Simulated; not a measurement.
## PtSe$_{2}$: single-point calculation

PtSe$_{2}$ (P-3m1, 9 atoms in the cell), computed with DFT PBEsol+D3(BJ), scalar-relativistic, plane waves, PAW, PAW set soft_1, no spin polarisation.

The structure derives from an entry of the Crystallography Open Database. Figures and captions count atoms from 1; the log counts them from 0 in places.

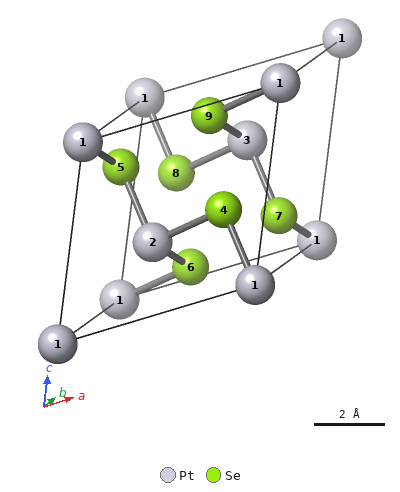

Figure 1. The input geometry (ball-and-stick view of the cell of the calculation, seen slightly off an axis; atoms are numbered from 1 in the order of the input). An atom can appear more than once, as a periodic image.

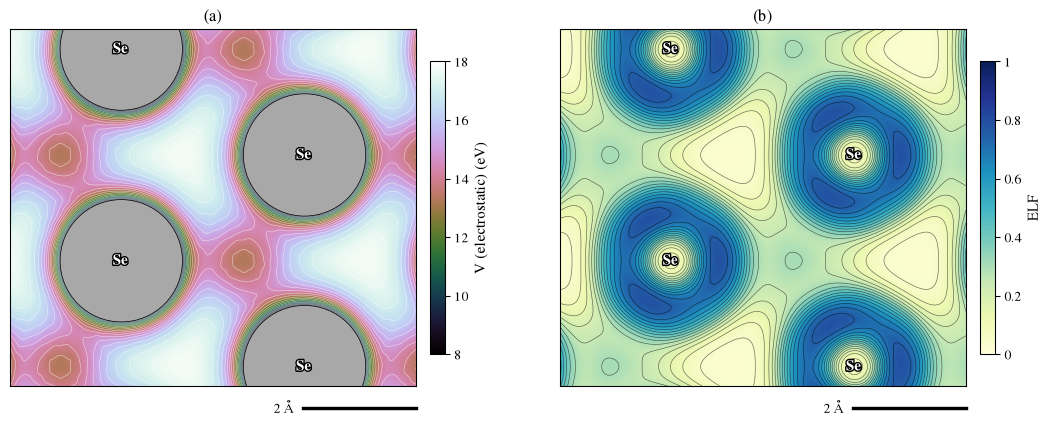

Figure 2. (a) electrostatic potential (local pseudopotential plus Hartree) felt by an electron; (b) ELF on the (111) plane of the calculation cell. Grey discs, where drawn, cover atomic cores. Outside the cores the potential energy rises away from the atoms and is highest about 2.1 Å from the nearest atoms; outside the discs it spans about 9 eV, and its zero is arbitrary. In a PAW calculation such maps are meaningful between the atoms, not at the nuclei.

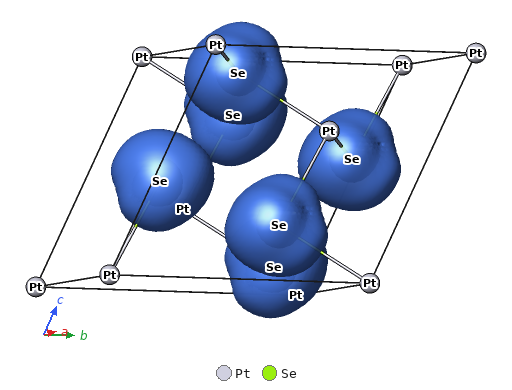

Figure 3. Isosurface of the ELF at 0.6 (blue), seen at an oblique angle. Only the valence region is drawn (cores and ρ < 0.01 e/Å³ removed). Sticks mark near contacts. The outline is the calculation cell. Profiles from the grid: Pt–Se (2.50 Å): the ELF is about 0.50 at the midpoint.

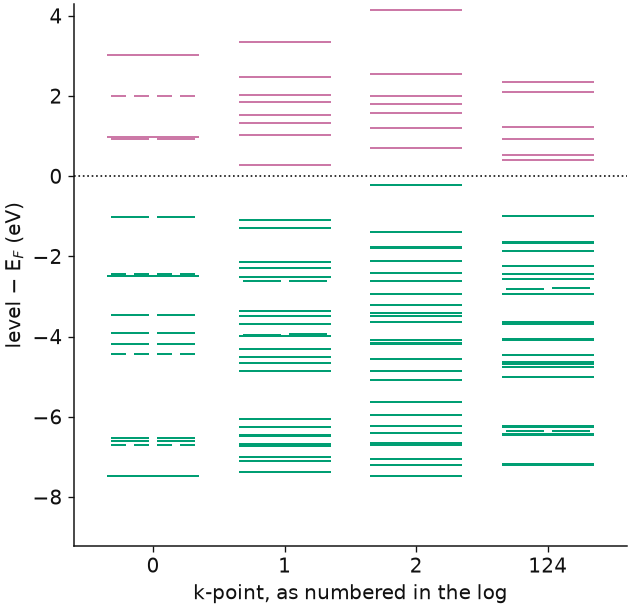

Figure 4. Kohn–Sham levels near the Fermi level (dotted) at the few k-points that the log prints; levels within 0.02 eV of each other stand side by side. The system is metallic on the full mesh.

The input that produced these results follows, with the program's output.

**Input**
```yaml
crystal:
  lattice:
    - [-1.8694323108, -3.2379517436, 4.6296713806]
    - [3.7388646216, 0.0, 4.6296713806]
    - [-1.8694323108, 3.2379517436, 4.6296713806]
  atoms:
    - { symbol: Pt, position: [1.0, 0.0, 0.0] }
    - { symbol: Pt, position: [0.3333333333, 0.3333333333, 0.3333333333] }
    - { symbol: Pt, position: [0.6666666667, 0.6666666667, 0.6666666667] }
    - { symbol: Se, position: [0.7573837224, 0.0907170558, 0.4240503891] }
    - { symbol: Se, position: [0.0907170558, 0.4240503891, 0.7573837224] }
    - { symbol: Se, position: [0.4240503891, 0.7573837224, 0.0907170558] }
    - { symbol: Se, position: [0.9092829442, 0.5759496109, 0.2426162776] }
    - { symbol: Se, position: [0.2426162776, 0.9092829442, 0.5759496109] }
    - { symbol: Se, position: [0.5759496109, 0.2426162776, 0.9092829442] }
basis:
  ecutwfc: 420
kpoints:
  mp_grid: { grid: [9, 9, 9] }
hamiltonian:
  xc: pbesol
  pseudopotentials: { kind: paw, paw: { folder: soft_1 } }
  dispersion: d3bj
scf:
  occupations: { method: gaussian, width: 0.15 }
output:
  forces: true
  stress: true
  eigenvalues: true
  write_density: true
  write_potential: true
  elf: true
  volumetric_format: npy
```

Launched with:
```bash
dft run input.yaml --threads 2 --pin off --max-ram 4096MiB --backend cpu --events-out ev --progress --plain --runs-dir out
```

**What the program printed**
```
Warning: [file] the record states the generating functional pbe (its physics header spells it `PBE`), which answers neither for hamiltonian.xc's functional nor for the pbesol family's — results may be inconsistent (PPs are generated against a specific XC)
Warning: [file] the record states the generating functional pbe (its physics header spells it `PBE`), which answers neither for hamiltonian.xc's functional nor for the pbesol family's — results may be inconsistent (PPs are generated against a specific XC)
Engine: dft, aarch64-unknown-linux-gnu
Pseudopotentials: kind: paw
Pseudopotential: Pt, paw, valence charge 18, recommended cutoff 420 eV (normal), [file]
Pseudopotential: Se, paw, valence charge 16, recommended cutoff 420 eV (normal), [file]
Functional definition: PBEsol
  exchange = pbesol_x
  correlation = pbesol_c
Crystal: 9 atoms, lattice volume = 168.144 Å³
Basis set: ecut = 420 eV, 3279 PW (Γ), exchange–correlation on 80×80×80 points (8 copies of the dense FFT grid, shifted against one another)
Bands: 90, of which v1, the nominal top of the filled ones, is band 75 counted from 1 (74 counted from 0)
Symmetry: 18 space group operations
Space group: P-3m1 (ITA 164), of the structure as read, at distance tolerance 5.5e-5 Å
k-points: 125 of 729
Non-local potential: Pt, projectors of the file, l = 0: 3, l = 1: 2, l = 2: 2, l = 3: 1
Non-local potential: Se, projectors of the file, l = 0: 2, l = 1: 2, l = 2: 3, l = 3: 1
PAW form: soft (Blöchl's): semilocal exchange-correlation on the pseudo side does not see the compensation charge
PAW frozen core: Pt, regenerated for the run's functional, and the local potential with it (the file was generated under x = pbe(κ = 0.804, μ = 0.2195149727645171), c = pbe(β = 0.06672455060314922))
PAW frozen core: Se, regenerated for the run's functional, and the local potential with it (the file was generated under x = pbe(κ = 0.804, μ = 0.2195149727645171), c = pbe(β = 0.06672455060314922))
PAW one-centre angular grid: Pt, 590 points (default); XC on 64 Gauss nodes
PAW one-centre angular grid: Se, 590 points (default); XC on 64 Gauss nodes
Initial density: superposition of atomic densities (chi_scale 0.1, normalization cell, long waves kept (reshape's long-wave potential 0.00 eV rms))
Initial wavefunctions: pseudopotential atomic-orbital guess
Functional: x = pbesol(κ = 0.804, μ = 0.12345679012345678), c = pbesol(β = 0.046)
SCF iter   1: F=—  HF=-69709.856951 eV  |F-HF|=—  |Δ(HF+E_count)|=         —  Δρ=5.07e-2  dr2=2.18e0  ethr=3.10e-3  ⟨swp⟩=5.2  Hψ=36624  notcnv=0  defer=88
preconditioner: auto → Kerker (q_TF=auto, 2.677 Å⁻¹)  [metal: Δε(μ)=0.038 eV  Ē_g=10.274 eV  σ=0.150 eV  W_gap=0.14  n_scr=56 (ndim 8)  ℏωp=23.3 eV  f_vac=0.002  D(μ)=1.78/eV (n_scr^D=8)]
SCF iter   2: F=—  HF=-69709.406835 eV  |F-HF|=—  |Δ(HF+E_count)|=   4.50e-1  Δρ=2.55e-2  dr2=6.43e-1  ethr=1.45e-3  ⟨swp⟩=2.0  Hψ=13907  notcnv=0  defer=1053
SCF iter   3: F=—  HF=-69709.252631 eV  |F-HF|=—  |Δ(HF+E_count)|=   1.54e-1  Δρ=8.10e-3  dr2=9.56e-2  ethr=4.29e-4  ⟨swp⟩=2.3  Hψ=13170  notcnv=0  defer=1053
SCF iter   4: F=—  HF=-69709.229173 eV  |F-HF|=—  |Δ(HF+E_count)|=   2.35e-2  Δρ=1.34e-3  dr2=6.83e-3  ethr=6.37e-5  ⟨swp⟩=3.0  Hψ=18635  notcnv=0  defer=1053
SCF iter   5: F=—  HF=-69709.228019 eV  |F-HF|=—  |Δ(HF+E_count)|=   1.15e-3  Δρ=7.55e-4  dr2=1.77e-3  ethr=4.55e-6  ⟨swp⟩=2.0  Hψ=18087  notcnv=0  defer=1053
SCF iter   6: F=—  HF=-69709.227458 eV  |F-HF|=—  |Δ(HF+E_count)|=   5.61e-4  Δρ=2.61e-4  dr2=2.11e-4  ethr=1.18e-6  ⟨swp⟩=2.0  Hψ=18091  notcnv=0  defer=1053
SCF iter   7: F=—  HF=-69709.227442 eV  |F-HF|=—  |Δ(HF+E_count)|=   1.55e-5  Δρ=5.11e-5  dr2=6.61e-6  ethr=1.41e-7  ⟨swp⟩=2.0  Hψ=14504  notcnv=0  defer=1053
SCF iter   8: F=—  HF=-69709.227443 eV  |F-HF|=—  |Δ(HF+E_count)|=   7.11e-7  Δρ=2.13e-5  dr2=1.18e-6  ethr=4.41e-9  ⟨swp⟩=2.0  Hψ=20292  notcnv=0  defer=1053
SCF iter   9: F=-69709.227443 eV  HF=-69709.227443 eV  |F-HF|=1.59e-8  |Δ(HF+E_count)|=   2.29e-8  Δρ=6.64e-6  dr2=6.88e-8  ethr=6.67e-11  ⟨swp⟩=12.1  Hψ=87072  notcnv=0
SCF 1 converged in 9 iterations: F = -69709.227443 eV  dr2 = 6.88e-8
  greatest PAW one-centre occupation: 1.000 electrons in one spin orbital (limit 2), on the Pt atom at site 2 (counted from 0), in its partial waves of l = 0
SCF converged after 9 iterations
Free energy (F): -69709.227443 eV
Harris-Foulkes:  -69709.227443 eV  (|F-HF|=1.59e-8)
Internal energy: -69709.203376 eV  (E = F + TS)
E sigma→0 (E₀):  -69709.215409 eV
Entropy (-TS):   -0.024067 eV (-2.674 meV/atom)
Fermi energy:    14.299182 eV
--- Per-component energies (eV) ---
  E_band       = -2733.491910
  E_kinetic    = 2460.528550
  E_local      = -19850.135450  (includes V_loc(G=0)·N_el)
  E_nonlocal   = -1491.509004
  E_hartree    = 9804.800952
  E_xc         = -1204.653842
  E_vxc        = -1360.463004  (∫ρ·V_xc dr)
  E_paw        = -40558.302882  (= ΣΔE_a)
  E_vpaw       = -2101.514651  (= ΣTr[D̂ρ^β])
  E_aug_tail   = 0.001047  (compensation charges beyond the density's cutoff)
  E_ewald      = -18872.663907
  E_disp       = -4.180645  (pairwise vdW)
  E_core_change = 6.911805  (= ΣΔE_core)
  E_smearing   = -0.024067  (= −TS)
  E_closure    = 0.000000  (closes the sum)
  Σ components = -69709.227443   (vs F -69709.227443, Δ=0.00e0)
--- Forces (eV/Å), atoms counted from 1 ---
  atom   1  Pt    -0.00000000    -0.00000000     0.00000000
  atom   2  Pt     0.00000000     0.00000000     0.00000000
  atom   3  Pt    -0.00000000     0.00000000    -0.00000000
  atom   4  Se     0.00000000    -0.00000000    -0.00506917
  atom   5  Se     0.00000000    -0.00000000    -0.00506917
  atom   6  Se     0.00000000    -0.00000000    -0.00506917
  atom   7  Se    -0.00000000     0.00000000     0.00506917
  atom   8  Se    -0.00000000     0.00000000     0.00506917
  atom   9  Se    -0.00000000     0.00000000     0.00506917
  max |Σ_I F_I| component: 1.54e-18 eV/Å
--- Stress (GPa, compression-positive) ---
        0.030734       0.000000       0.000000
       -0.000000       0.030734      -0.000000
        0.000000      -0.000000       0.037866
  P = ⅓ Tr σ = 0.0331 GPa (0.331 kbar)
--- Band table (eV; the first three rows and the last of 125) ---
  k-point 0: bands = ["-85.2178", "-85.2176", "-85.2176", "-39.3715", "-39.3715", "-39.3715", "-39.3715", "-39.3648", "-39.3648", "-39.2666", "-39.2661", "-39.2661", "-34.3551", "-34.3551", "-34.3534", "-34.3534", "-34.3523", "-34.3523", "-34.3523", "-34.3523", "-34.3506", "-34.3506", "-34.3505", "-34.3505", "-34.3470", "-34.3470", "-34.3468", "-34.3468", "-34.3444", "-34.3444", "-34.3444", "-34.3444", "-34.3418", "-34.3418", "-34.3413", "-34.3398", "-34.3398", "-34.3395", "-34.3395", "-34.3395", "-34.3395", "-34.3395", "-1.8259", "0.4967", "0.4967", "0.4967", "0.4967", "1.8150", "6.8256", "7.5860", "7.5860", "7.5860", "7.5860", "7.6844", "7.6844", "7.7806", "7.7806", "9.8755", "9.8755", "9.8755", "9.8755", "10.1123", "10.1123", "10.3788", "10.3788", "10.8435", "10.8435", "11.7999", "11.8637", "11.8637", "11.8637", "11.8637", "13.2806", "13.2806", "15.2308", "15.2308", "15.2883", "16.3032", "16.3032", "16.3032", "16.3032", "17.3193", "18.6284", "20.4230", "20.4230", "21.5090", "21.5090", "21.8318", "21.8318", "22.5396"]
  k-point 1: bands = ["-85.2178", "-85.2177", "-85.2177", "-39.3724", "-39.3723", "-39.3704", "-39.3703", "-39.3651", "-39.3649", "-39.2665", "-39.2661", "-39.2661", "-34.3550", "-34.3548", "-34.3538", "-34.3533", "-34.3526", "-34.3526", "-34.3519", "-34.3519", "-34.3508", "-34.3507", "-34.3507", "-34.3503", "-34.3472", "-34.3468", "-34.3467", "-34.3466", "-34.3448", "-34.3447", "-34.3441", "-34.3439", "-34.3420", "-34.3414", "-34.3413", "-34.3401", "-34.3399", "-34.3398", "-34.3396", "-34.3395", "-34.3394", "-34.3393", "-1.7706", "0.3436", "0.3799", "0.5945", "0.5999", "1.7555", "6.9089", "7.1934", "7.2877", "7.5678", "7.6228", "7.8112", "7.8437", "8.0355", "8.2403", "9.4299", "9.6454", "9.7797", "9.9864", "10.3168", "10.3416", "10.3599", "10.6009", "10.8098", "10.9350", "11.6837", "11.6919", "11.7795", "12.0039", "12.1465", "12.9995", "13.1967", "14.5862", "15.3371", "15.6262", "15.8283", "16.1542", "16.3343", "16.7786", "17.6371", "18.9514", "20.0927", "20.5275", "21.1588", "21.2970", "21.5479", "21.6637", "22.2719"]
  k-point 2: bands = ["-85.2178", "-85.2177", "-85.2177", "-39.3732", "-39.3725", "-39.3693", "-39.3691", "-39.3662", "-39.3652", "-39.2665", "-39.2661", "-39.2661", "-34.3548", "-34.3542", "-34.3539", "-34.3538", "-34.3530", "-34.3526", "-34.3517", "-34.3517", "-34.3511", "-34.3508", "-34.3507", "-34.3503", "-34.3473", "-34.3467", "-34.3465", "-34.3462", "-34.3451", "-34.3450", "-34.3442", "-34.3434", "-34.3418", "-34.3412", "-34.3410", "-34.3409", "-34.3400", "-34.3400", "-34.3398", "-34.3394", "-34.3394", "-34.3392", "-1.6077", "0.1010", "0.2560", "0.6824", "0.6910", "1.5981", "6.8113", "7.1025", "7.2542", "7.5857", "7.6517", "7.8988", "8.0569", "8.3381", "8.6642", "9.2042", "9.4379", "9.7411", "10.1104", "10.1485", "10.2130", "10.6652", "10.8181", "10.8847", "11.0866", "11.3655", "11.6742", "11.8961", "12.1837", "12.4975", "12.5311", "12.9157", "14.0827", "15.0123", "15.5052", "15.8736", "16.1100", "16.2913", "16.8505", "18.4343", "19.6373", "19.8062", "19.9521", "20.3800", "20.9665", "21.2344", "22.0847", "22.1017"]
  k-point 124: bands = ["-85.2178", "-85.2177", "-85.2176", "-39.3724", "-39.3723", "-39.3704", "-39.3703", "-39.3651", "-39.3649", "-39.2667", "-39.2660", "-39.2660", "-34.3546", "-34.3545", "-34.3529", "-34.3527", "-34.3526", "-34.3525", "-34.3521", "-34.3521", "-34.3520", "-34.3519", "-34.3498", "-34.3497", "-34.3482", "-34.3480", "-34.3445", "-34.3444", "-34.3444", "-34.3441", "-34.3437", "-34.3437", "-34.3435", "-34.3432", "-34.3416", "-34.3404", "-34.3402", "-34.3399", "-34.3399", "-34.3397", "-34.3396", "-34.3391", "-0.6026", "-0.2521", "0.2807", "0.3425", "0.5537", "0.5932", "7.1015", "7.1221", "7.8363", "7.8728", "7.9322", "7.9434", "8.0417", "8.0742", "9.2888", "9.5387", "9.6210", "9.6609", "9.8477", "10.2078", "10.2345", "10.6161", "10.6602", "11.3571", "11.4833", "11.5008", "11.7400", "11.8498", "12.0643", "12.4411", "12.6334", "12.6609", "13.3051", "14.7023", "14.8235", "15.2188", "15.5270", "16.3885", "16.6533", "18.8446", "19.1520", "19.5574", "20.1882", "21.0298", "21.4797", "21.6446", "21.7131", "22.4173"]
```

**Summary**

| quantity | value |
| --- | --- |
| outcome | converged |
| space group (tolerance 0.01 Å) | P-3m1 (164) |
| electrons treated | 150 |
| free energy | −69709.2274 eV |
| Fermi energy | 14.299 eV |
| gap on the k-point mesh | none (metallic) |
| pressure | 0.03 GPa |
| largest force (length of the vector) | 0.005 eV/Å |
| hardware | 2 threads of Arm Neoverse N1, 98 GiB of memory available, shared host |
| wall time | 2.6 min (CPU time 5.2 min) |
| peak memory | 1.4 GiB |

**Remarks**

Warnings of the run: the PAW datasets were made with another functional. Spin–orbit coupling is left out, which matters for Pt.
